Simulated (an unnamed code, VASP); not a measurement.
**CuBiSeO in two plane-wave programs**

Wanted: the spread between two codes on one cell, functional and k mesh.

Main program and level: unnamed code; plane waves, with VASP 6.6.1 beside it; band structure at PBE, band structure at LDA, DFT+U and band structure at LDA, spin-orbit coupling.

**1. Starting point**

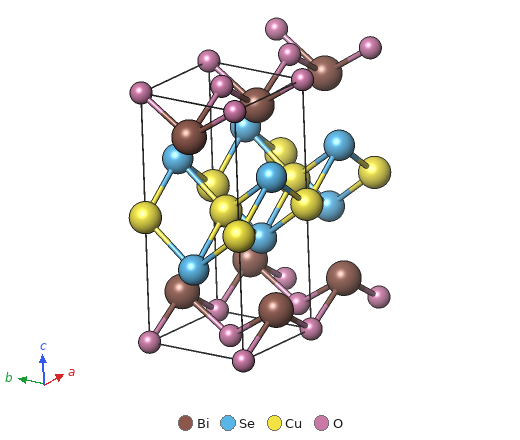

Start, viewed from a free direction; bismuth brown, selenium blue, copper yellow, oxygen pink. 2×1×1 cells are drawn. Some periodic images of atoms are drawn too.

As a file:

```cif
data_structure
_symmetry_space_group_name_H-M 'P4/nmm:1'
_symmetry_Int_Tables_number 129
_cell_length_a 3.9221
_cell_length_b 3.9221
_cell_length_c 8.9133
_cell_angle_alpha 90.000
_cell_angle_beta 90.000
_cell_angle_gamma 90.000
_cell_volume 137.11
loop_
_atom_site_label
_atom_site_type_symbol
_atom_site_symmetry_multiplicity
_atom_site_Wyckoff_symbol
_atom_site_fract_x
_atom_site_fract_y
_atom_site_fract_z
_atom_site_occupancy
Bi1 Bi 2 c 0.50000 0.00000 0.13982 1
Se1 Se 2 c 0.00000 0.50000 0.32718 1
Cu1 Cu 2 b 0.50000 0.50000 0.50000 1
O1 O 2 a 0.00000 0.00000 0.00000 1
```

**2. The unnamed code: band structure, PBE**

The unnamed code runs on its default PAW (the set named soft_2) files.

Levels along a path test the potential and the projectors away from the mesh points.

input.yaml reads:

```yaml
crystal:
  lattice:
    - [3.9221, 0.0, 0.0]
    - [0.0, 3.9221, 0.0]
    - [0.0, 0.0, 8.9133]
  atoms:
    - { symbol: Bi, position: [0.5, 0.0, 0.139821] }
    - { symbol: Bi, position: [0.0, 0.5, 0.860179] }
    - { symbol: Se, position: [0.0, 0.5, 0.327176] }
    - { symbol: Se, position: [0.5, 0.0, 0.672824] }
    - { symbol: Cu, position: [0.5, 0.5, 0.5] }
    - { symbol: Cu, position: [0.0, 0.0, 0.5] }
    - { symbol: O, position: [0.0, 0.0, 0.0] }
    - { symbol: O, position: [0.5, 0.5, 0.0] }
hamiltonian:
  xc: pbe
  pseudopotentials: { kind: paw }
kpoints:
  mp_grid: { grid: [6, 6, 4] }
  band_path:
    path:
      - [0.0, 0.0, 0.0]
      - [0.0, 0.14286, 0.0]
      - [0.0, 0.28571, 0.0]
      - [0.0, 0.5, 0.0]
      - [0.07143, 0.5, 0.0]
      - [0.28571, 0.5, 0.0]
      - [0.42857, 0.5, 0.0]
      - [0.42857, 0.42857, 0.0]
      - [0.28571, 0.28571, 0.0]
      - [0.07143, 0.07143, 0.0]
      - [0.0, 0.0, 0.0]
      - [0.0, 0.0, 0.14286]
      - [0.0, 0.0, 0.35714]
      - [0.0, 0.0, 0.5]
      - [0.0, 0.14286, 0.5]
      - [0.0, 0.28571, 0.5]
      - [0.0, 0.5, 0.5]
      - [0.07143, 0.5, 0.5]
      - [0.28571, 0.5, 0.5]
      - [0.42857, 0.5, 0.5]
      - [0.5, 0.5, 0.5]
      - [0.28571, 0.28571, 0.5]
      - [0.14286, 0.14286, 0.5]
      - [0.0, 0.5, 0.0]
      - [0.0, 0.5, 0.14286]
      - [0.0, 0.5, 0.35714]
      - [0.0, 0.5, 0.5]
      - [0.5, 0.5, 0.14286]
      - [0.5, 0.5, 0.28571]
      - [0.5, 0.5, 0.5]
    npoints: 1
scf:
  occupations: { method: gaussian, width: 0.03 }
  n_extra_bands: 10
output:
  forces: true
  stress: true
  eigenvalues: true
```

Run with:

```bash
$ dft run input.yaml --threads 4 --pin off --max-ram 9216MiB --backend cpu --events-out ev --progress --plain --runs-dir out
```

Numbers of over 12 decimals in the logs are rounded to 6 here.

What it wrote:

```text
scf.n_extra_bands = 10 over 56 filled bands (N_el = 112.0): the run solves 66 bands
Engine: dft, aarch64-unknown-linux-gnu
Pseudopotentials: kind: paw
Pseudopotential: Bi, paw, valence charge 15, recommended cutoff 420 eV (normal), Bi.paw
Pseudopotential: Se, paw, valence charge 16, recommended cutoff 420 eV (normal), Se.paw
Pseudopotential: Cu, paw, valence charge 19, recommended cutoff 420 eV (normal), Cu.paw
Pseudopotential: O, paw, valence charge 6, recommended cutoff 420 eV (normal), O.paw
Functional definition: PBE
  parameter kappa = 0.804
  parameter beta = 0.066725
  exchange = pbe_x(kappa = kappa, mu = beta*pi^2/3)
  correlation = pbe_c(beta = beta)
Crystal: 8 atoms, lattice volume = 137.112 Å³
Basis set: ecut = 420 eV, 2701 PW (Γ), exchange–correlation on 54×54×120 points (8 copies of the dense FFT grid, shifted against one another)
Bands: 66, of which v1, the nominal top of the filled ones, is band 56 counted from 1 (55 counted from 0)
Symmetry: 16 space group operations
Space group: P4/nmm (ITA 129), of the structure as read, at distance tolerance 5.2e-5 Å
k-points: 30 of 144
Non-local potential: Bi, projectors of the file, l = 0: 2, l = 1: 2, l = 2: 2, l = 3: 2
Non-local potential: Se, projectors of the file, l = 0: 2, l = 1: 2, l = 2: 3, l = 3: 1
Non-local potential: Cu, projectors of the file, l = 0: 3, l = 1: 2, l = 2: 3, l = 3: 1
Non-local potential: O, projectors of the file, l = 0: 2, l = 1: 2, l = 2: 1
PAW form: soft (Blöchl's): semilocal exchange-correlation on the pseudo side does not see the compensation charge
PAW one-centre angular grid: Bi, 590 points (default); XC on 64 Gauss nodes
PAW one-centre angular grid: Se, 590 points (default); XC on 64 Gauss nodes
PAW one-centre angular grid: Cu, 590 points (default); XC on 64 Gauss nodes
PAW one-centre angular grid: O, 110 points (default); XC on 64 Gauss nodes
Initial density: superposition of atomic densities (neutral atoms: chi_scale 0, normalization atom), corrected by the library's trained network
Initial wavefunctions: pseudopotential atomic-orbital guess
Functional: x = pbe(κ = 0.804, μ = 0.219515), c = pbe(β = 0.066725)
SCF iter   1: F=—  HF=-50116.604285 eV  |F-HF|=—  |Δ(HF+E_count)|=         —  Δρ=3.37e-3  dr2=1.75e-2  ethr=1.77e-3  ⟨swp⟩=6.1  Hψ=6839  notcnv=0  defer=2
preconditioner: auto → Resta (q_TF=auto, 2.638 Å⁻¹)  ε∞=4.8  [insulator: Δε(μ)=0.246 eV  Ē_g=14.154 eV  σ=0.030 eV  W_gap=1.00  n_scr=38 (ndim 8)  ℏωp=27.6 eV  f_vac=0.003  D(μ)=0.00/eV (n_scr^D=0)  ε∞_Penn≈4.8]
SCF iter   2: F=—  HF=-50116.603708 eV  |F-HF|=—  |Δ(HF+E_count)|=   5.77e-4  Δρ=1.42e-3  dr2=3.85e-3  ethr=1.57e-5  ⟨swp⟩=2.0  Hψ=3283  notcnv=0  defer=107
SCF iter   3: F=—  HF=-50116.603444 eV  |F-HF|=—  |Δ(HF+E_count)|=   2.63e-4  Δρ=8.81e-4  dr2=8.39e-4  ethr=3.44e-6  ⟨swp⟩=2.1  Hψ=2591  notcnv=0  defer=107
SCF iter   4: F=—  HF=-50116.603288 eV  |F-HF|=—  |Δ(HF+E_count)|=   1.56e-4  Δρ=1.78e-4  dr2=4.14e-5  ethr=7.49e-7  ⟨swp⟩=2.0  Hψ=2516  notcnv=0  defer=107
SCF iter   5: F=—  HF=-50116.603276 eV  |F-HF|=—  |Δ(HF+E_count)|=   1.26e-5  Δρ=5.32e-5  dr2=4.45e-6  ethr=3.69e-8  ⟨swp⟩=2.0  Hψ=3101  notcnv=0  defer=107
SCF iter   6: F=—  HF=-50116.603276 eV  |F-HF|=—  |Δ(HF+E_count)|=   2.43e-7  Δρ=1.65e-5  dr2=3.76e-7  ethr=3.97e-9  ⟨swp⟩=2.0  Hψ=3107  notcnv=0  defer=107
SCF iter   7: F=-50116.603276 eV  HF=-50116.603276 eV  |F-HF|=9.01e-9  |Δ(HF+E_count)|=   3.34e-8  Δρ=6.84e-6  dr2=5.74e-8  ethr=8.93e-11  ⟨swp⟩=9.5  Hψ=9290  notcnv=0
SCF 1 converged in 7 iterations: F = -50116.603276 eV  dr2 = 5.74e-8
  greatest PAW one-centre occupation: 1.000 electrons in one spin orbital (limit 2), on the Cu atom at site 5 (counted from 0), in its partial waves of l = 0
NSCF: frozen V_eff on 30 k-points
SCF converged after 7 iterations
Free energy (F): -50116.603276 eV
Harris-Foulkes:  -50116.603276 eV  (|F-HF|=9.01e-9)
Internal energy: -50116.603276 eV  (E = F + TS)
E sigma→0 (E₀):  -50116.603276 eV
Fermi energy:    12.698850 eV
--- Per-component energies (eV) ---
  E_band       = -1609.734701
  E_kinetic    = 1792.986460
  E_local      = -19732.294052  (includes V_loc(G=0)·N_el)
  E_nonlocal   = 832.679427
  E_hartree    = 8772.176242
  E_xc         = -839.205949
  E_vxc        = -906.059599  (∫ρ·V_xc dr)
  E_paw        = -28807.652384  (= ΣΔE_a)
  E_vpaw       = -1141.376040  (= ΣTr[D̂ρ^β])
  E_aug_tail   = 0.003299  (compensation charges beyond the density's cutoff)
  E_ewald      = -12135.296320
  E_smearing   = -0.000000  (= −TS)
  E_closure    = 0.000000  (closes the sum)
  Σ components = -50116.603276   (vs F -50116.603276, Δ=0.00e0)
--- Forces (eV/Å), atoms counted from 1 ---
  atom   1  Bi     0.00000000     0.00000000     0.41636044
  atom   2  Bi     0.00000000     0.00000000    -0.41636044
  atom   3  Se     0.00000000     0.00000000    -0.17342390
  atom   4  Se     0.00000000     0.00000000     0.17342390
  atom   5  Cu     0.00000000     0.00000000     0.00000000
  atom   6  Cu     0.00000000     0.00000000    -0.00000000
  atom   7  O      0.00000000     0.00000000     0.00000000
  atom   8  O      0.00000000     0.00000000    -0.00000000
  max |Σ_I F_I| component: 2.78e-17 eV/Å
--- Stress (GPa, compression-positive) ---
        3.623992       0.000000       0.000000
        0.000000       3.623992       0.000000
        0.000000       0.000000       3.942422
  P = ⅓ Tr σ = 3.7301 GPa (37.301 kbar)
--- Band table (eV; the first three rows and the last of 30) ---
  k-point 0: bands = [... 52 lower, 11.3558, 11.7726, 12.1745, 12.1745, 12.9038, 13.5280, 15.8241, 15.8241, ... 6 higher]
  k-point 1: bands = [... 52 lower, 11.3558, 11.7375, 12.3407, 12.3407, 12.9561, 13.1958, 15.3666, 15.3666, ... 6 higher]
  k-point 2: bands = [... 52 lower, 11.3558, 11.7660, 12.5122, 12.5122, 12.8230, 13.0277, 15.0410, 15.0410, ... 6 higher]
  k-point 29: bands = [... 52 lower, 10.7815, 10.7815, 11.5290, 11.5290, 14.2692, 14.2692, 15.1260, 15.1260, ... 6 higher]
```

Elapsed: 8.5 s, on 4 threads of Arm Neoverse V1, shared host; peak memory 0.65 GiB; 33 s of CPU time.

In the SCF lines HF is the Harris–Foulkes energy and dr2 the Hartree energy of the density residual, in eV; the loop may stop once dr2 is under the threshold and the program's other checks hold. Hψ counts applications of the Hamiltonian.

**3. VASP: band structure, PBE**

The same cell, functional, mesh and smearing now go to VASP, with its own data sets and cutoff.

Lines of VASP's logs that name or quote its potential files are left out.

INCAR reads:

```
SYSTEM = CuBiSeO
PREC = Accurate
ENCUT = 460
EDIFF = 1E-06
NELM = 100
ISMEAR = 0
SIGMA = 0.03
LREAL = .FALSE.
ALGO = Normal
GGA = PE
NBANDS = 59
LORBIT = 11
LWAVE = .FALSE.
LCHARG = .FALSE.
KPAR = 4
```

POSCAR reads:

```
CuBiSeO
1.0
    3.9221000000      0.0000000000      0.0000000000
    0.0000000000      3.9221000000      0.0000000000
    0.0000000000      0.0000000000      8.9133000000
Bi Se Cu O
2 2 2 2
Direct
    0.5000000000      0.0000000000      0.1398210000
    0.0000000000      0.5000000000      0.8601790000
    0.0000000000      0.5000000000      0.3271760000
    0.5000000000      0.0000000000      0.6728240000
    0.5000000000      0.5000000000      0.5000000000
    0.0000000000      0.0000000000      0.5000000000
    0.0000000000      0.0000000000      0.0000000000
    0.5000000000      0.5000000000      0.0000000000
```

KPOINTS reads:

```
Automatic mesh
0
Gamma
6 6 4
0 0 0
```

KPOINTS_OPT reads:

```
Line mode
8
Line-mode
Reciprocal
  0.00000000   0.00000000   0.00000000 GAMMA
  0.00000000   0.50000000   0.00000000 X

  0.00000000   0.50000000   0.00000000 X
  0.50000000   0.50000000   0.00000000 M

  0.50000000   0.50000000   0.00000000 M
  0.00000000   0.00000000   0.00000000 GAMMA

  0.00000000   0.00000000   0.00000000 GAMMA
  0.00000000   0.00000000   0.50000000 Z

  0.00000000   0.00000000   0.50000000 Z
  0.00000000   0.50000000   0.50000000 R

  0.00000000   0.50000000   0.50000000 R
  0.50000000   0.50000000   0.50000000 A

  0.50000000   0.50000000   0.50000000 A
  0.00000000   0.00000000   0.50000000 Z

  0.00000000   0.50000000   0.00000000 X
  0.00000000   0.50000000   0.50000000 R

  0.50000000   0.50000000   0.00000000 M
  0.50000000   0.50000000   0.50000000 A
```

The projector-augmented-wave data sets are Bi_d, Se, Cu and O (PBE family, release 64).

Run with:

```bash
$ mpirun -np 4 vasp_std
```

What it wrote:

```text
[banner, memory and clock lines left out]
running    4 mpi-ranks, on    1 nodes
 distrk:  each k-point on    1 cores,    4 groups
 distr:  one band on    1 cores,    1 groups

 POSCAR found type information on POSCAR BiSeCuO
 POSCAR found :  4 types and       8 ions
 LDA part: xc-table for (Slater+PW92), standard interpolation
 POSCAR, INCAR and KPOINTS ok, starting setup
 FFT: planning ... GRIDC
 FFT: planning ... GRID_SOFT
 FFT: planning ... GRID
 WAVECAR not read
 entering main loop
       N       E                     dE             d eps       ncg     rms          rms(c)
DAV:   1     0.852744902728E+03    0.85274E+03   -0.30906E+04  3583   0.152E+03
DAV:   2     0.108336552438E+03   -0.74441E+03   -0.69187E+03  3580   0.436E+02
DAV:   3    -0.331559636576E+02   -0.14149E+03   -0.13356E+03  4020   0.186E+02
DAV:   4    -0.423626581962E+02   -0.92067E+01   -0.90673E+01  4485   0.520E+01
DAV:   5    -0.427449465345E+02   -0.38229E+00   -0.38211E+00  5576   0.112E+01    0.157E+01
DAV:   6    -0.392925092204E+02    0.34524E+01   -0.27029E+01  5472   0.736E+01    0.982E+00
DAV:   7    -0.373028610581E+02    0.19896E+01   -0.89099E+00  4690   0.554E+01    0.364E+00
DAV:   8    -0.373563947489E+02   -0.53534E-01   -0.14246E+00  4784   0.486E+00    0.188E+00
DAV:   9    -0.373459964214E+02    0.10398E-01   -0.96762E-02  5354   0.331E+00    0.665E-01
DAV:  10    -0.373430964848E+02    0.28999E-02   -0.54448E-02  4768   0.340E+00    0.318E-01
DAV:  11    -0.373422483377E+02    0.84815E-03   -0.71353E-03  5533   0.140E+00    0.993E-02
DAV:  12    -0.373425603734E+02   -0.31204E-03   -0.15947E-03  5504   0.479E-01    0.734E-02
DAV:  13    -0.373424667028E+02    0.93671E-04   -0.56527E-04  5061   0.359E-01    0.146E-02
DAV:  14    -0.373424714456E+02   -0.47427E-05   -0.73054E-05  5256   0.676E-02    0.781E-03
DAV:  15    -0.373424708890E+02    0.55656E-06   -0.89427E-06  4533   0.178E-02
   1 F= -.37342471E+02 E0= -.37342471E+02  d E =-.491081E-11
 Start KPOINTS_OPT (optional k-point list driver)
k-point batch [1-30\72]
       N       E                     dE             ncg
DAV:   1     0.193144462716E+05   -0.17735E+05     3620
DAV:   2    -0.250601843025E+04   -0.21820E+05     3548
DAV:   3    -0.673744837091E+04   -0.42314E+04     4014
DAV:   4    -0.701305229418E+04   -0.27560E+03     4536
DAV:   5    -0.702378009415E+04   -0.10728E+02     5424
DAV:   6    -0.702406072353E+04   -0.28063E+00     5432
DAV:   7    -0.702406831829E+04   -0.75948E-02     5400
DAV:   8    -0.702406874525E+04   -0.42696E-03     5664
DAV:   9    -0.702406875760E+04   -0.12348E-04     4344
DAV:  10    -0.702406875827E+04   -0.66714E-06     2712
[...]
k-point batch [61-72\72]
       N       E                     dE             ncg
DAV:   1     0.406730330935E+05   -0.20520E+05     1456
DAV:   2     0.319284715828E+05   -0.87446E+04     1440
DAV:   3     0.302567798471E+05   -0.16717E+04     1623
DAV:   4     0.301552484109E+05   -0.10153E+03     1824
DAV:   5     0.301512202078E+05   -0.40282E+01     2224
DAV:   6     0.301511223263E+05   -0.97882E-01     2144
DAV:   7     0.301511190088E+05   -0.33175E-02     2224
DAV:   8     0.301511188518E+05   -0.15700E-03     2232
DAV:   9     0.301511188464E+05   -0.53617E-05     1824
DAV:  10     0.301511188461E+05   -0.28537E-06     1144
```

Hardware: 4 MPI ranks of AMD EPYC 7R43 (Zen 3), shared host.

OUTCAR, selected parts (step 3):

```text
ion  position               nearest neighbor table
   1  0.500  0.000  0.140-   7 2.32   8 2.32   8 2.32   7 2.32   3 3.24   3 3.24   3 3.24   3 3.24
                             2 3.73   2 3.73   2 3.73   2 3.73
   2  0.000  0.500  0.860-   7 2.32   8 2.32   7 2.32   8 2.32   4 3.24   4 3.24   4 3.24   4 3.24
                             1 3.73   1 3.73   1 3.73   1 3.73
   3  0.000  0.500  0.327-   5 2.49   6 2.49   6 2.49   5 2.49   1 3.24   1 3.24   1 3.24   1 3.24

  LATTYP: Found a simple tetragonal cell.
 ALAT       =     3.9221000000
 C/A-ratio  =     2.2725835649

 Subroutine GETGRP returns: Found 16 space group operations
 (whereof  8 operations were pure point group operations)

The static configuration has the point symmetry D_2d.
 The point group associated with its full space group is D_4h.

 Found     30 irreducible k-points:

   k-points           NKPTS =     30   k-points in BZ     NKDIM =     30   number of bands    NBANDS=     59

   dimension x,y,z NGX =    28 NGY =   28 NGZ =   64
   dimension x,y,z NGXF=    56 NGYF=   56 NGZF=  128

   ENCUT  =  460.0 eV  33.81 Ry    5.81 a.u.   6.86  6.86 15.59*2*pi/ulx,y,z

   NELECT =      76.0000    total number of electrons

 k-points in reciprocal lattice and weights: Automatic mesh
   0.00000000  0.00000000  0.00000000       0.007
   0.16666667  0.00000000  0.00000000       0.028
   0.33333333  0.00000000  0.00000000       0.028
   0.50000000  0.00000000  0.00000000       0.014
   0.16666667  0.16666667  0.00000000       0.028
   0.33333333  0.16666667  0.00000000       0.056
   0.50000000  0.16666667  0.00000000       0.028
   0.33333333  0.33333333  0.00000000       0.028
   0.50000000  0.33333333  0.00000000       0.028
[...]
0.50000000  0.33333333  0.50000000       0.028
   0.50000000  0.50000000  0.50000000       0.007

 average (electrostatic) potential at core
       1-104.6621       2-104.6621       3 -51.1658       4 -51.1658       5 -63.4058
       6 -63.4058       7 -68.9143       8 -68.9143

 E-fermi :   7.3512

 k-point     1 :       0.0000    0.0000    0.0000
  band No.  band energies     occupation
    ...
     34       5.7938      2.00000
     35       5.9911      2.00000
     36       6.4291      2.00000
     37       6.8269      2.00000
     38       6.8269      2.00000
     39       7.5596      0.00000
     40       8.1865      0.00000
     41      10.4857      0.00000
     42      10.4857      0.00000
     43      10.6809      0.00000
    ...

 k-point     2 :       0.1667    0.0000    0.0000
  band No.  band energies     occupation
    ...
     34       5.6163      2.00000
     35       6.1843      2.00000
     36       6.5758      2.00000
     37       6.7862      2.00000
     38       6.9183      2.00000
     39       8.4326      0.00000
     40       8.7667      0.00000
     41       9.3653      0.00000
     42      10.3370      0.00000
     43      10.3522      0.00000
    ...

 k-point     3 :       0.3333    0.0000    0.0000
  band No.  band energies     occupation
    ...
     34       5.3188      2.00000
     35       6.5358      2.00000
     36       6.5523      2.00000
     37       6.7743      2.00000
     38       7.0711      2.00000
     39       8.6566      0.00000
     40       9.5131      0.00000
     41       9.9407      0.00000
     42       9.9938      0.00000
     43      10.0713      0.00000
    ...

  Total        2.9876256      2.9876256      3.2357692      0.0000000     -0.0000000      0.0000000
  in kB       34.9108893     34.9108893     37.8104869      0.0000000     -0.0000000      0.0000000
  external PRESSURE =      35.8774218 kB  Pullay stress =       0.0000000 kB

  energy-cutoff  :      460.00
  volume of cell :      137.11
      direct lattice vectors                 reciprocal lattice vectors
     3.922100000  0.000000000  0.000000000     0.254965452  0.000000000  0.000000000
     0.000000000  3.922100000  0.000000000     0.000000000  0.254965452  0.000000000
     0.000000000  0.000000000  8.913300000     0.000000000  0.000000000  0.112191893

 POSITION                                       TOTAL-FORCE (eV/Angst)
 -----------------------------------------------------------------------------------
      1.96105      0.00000      1.24627        -0.000000      0.000000      0.454290
      0.00000      1.96105      7.66703         0.000000     -0.000000     -0.454290
      0.00000      1.96105      2.91622         0.000000     -0.000000     -0.203020
      1.96105      0.00000      5.99708         0.000000      0.000000      0.203020
      1.96105      1.96105      4.45665         0.000000      0.000000      0.000000
      0.00000      0.00000      4.45665         0.000000      0.000000      0.000000
      0.00000      0.00000      0.00000         0.000000     -0.000000      0.000000
      1.96105      1.96105      0.00000         0.000000      0.000000      0.000000
 -----------------------------------------------------------------------------------
    total drift:                                0.000000      0.000000      0.000000

  FREE ENERGIE OF THE ION-ELECTRON SYSTEM (eV)
  ---------------------------------------------------
  free  energy   TOTEN  =       -37.3424708890 eV

  energy  without entropy=      -37.3424708890  energy(sigma->0) =      -37.34247089

 total charge
# of ion       s       p       d       tot
------------------------------------------
    1        1.638   0.886  10.012  12.536
    2        1.638   0.886  10.012  12.536
    3        1.444   2.370   0.052   3.865
    4        1.444   2.370   0.052   3.865
    5        0.346   0.323   9.278   9.948
    6        0.346   0.323   9.278   9.948
    7        1.589   3.408   0.000   4.997
    8        1.589   3.408   0.000   4.997
--------------------------------------------------
tot         10.034  13.975  38.684  62.693

[... 3 further parts left out ...]
```

The run ends at a pressure of 3.59 GPa, with forces up to 0.45 eV/Å.

(Part 1 of 3 ends here.)

[Lines on the potential files, build, host, timing and source positions are cut from VASP's logs without a mark.]

[Logs are printed without paths, hosts, clocks, repeated set-up lines and the standing remarks that a program may print on its own settings, such as how far it seeks lower states.]

[Hosts, paths, dates, database ids (printed as entryN), source tags and the programs' standing remarks are cut or masked in the printed files.]
